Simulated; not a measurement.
# Neighbours in NaAsF₆, shell by shell

NaAsF₆, trigonal, space group R3̄ (No. 148), a = 5.156 Å and c = 14.167 Å. Cell and atoms were relaxed with r²SCAN.

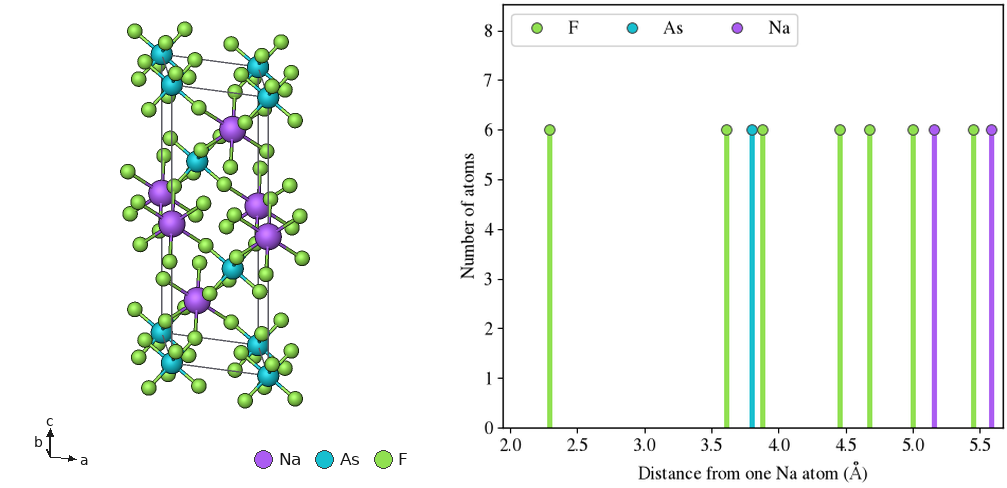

Counting outward from one Na, the atoms come in shells: 6 F at 2.29 Å, 6 F at 3.61 Å, 6 As at 3.80 Å and 6 F at 3.88 Å. These are the distances at which a pair distribution function of the crystal peaks. The nearest other Na atoms lie 5.16 Å away, 2.25 times as far as the first shell.

| distance (Å) | element | atoms |
| --- | --- | --- |
| 2.291 | F | 6 |
| 3.608 | F | 6 |
| 3.800 | As | 6 |
| 3.880 | F | 6 |
| 4.457 | F | 6 |
| 4.680 | F | 6 |
| 4.999 | F | 6 |
| 5.156 | Na | 6 |
| 5.447 | F | 6 |
| 5.582 | Na | 6 |

The run says nothing on whether this crystal structure is the stable one.

Measured cost: 98 s on 1 thread of Arm Neoverse V1, shared host (cell relaxation, r2SCAN, NaAsF6, 8 atoms, k-mesh 6×6×6, cutoff 500 eV).
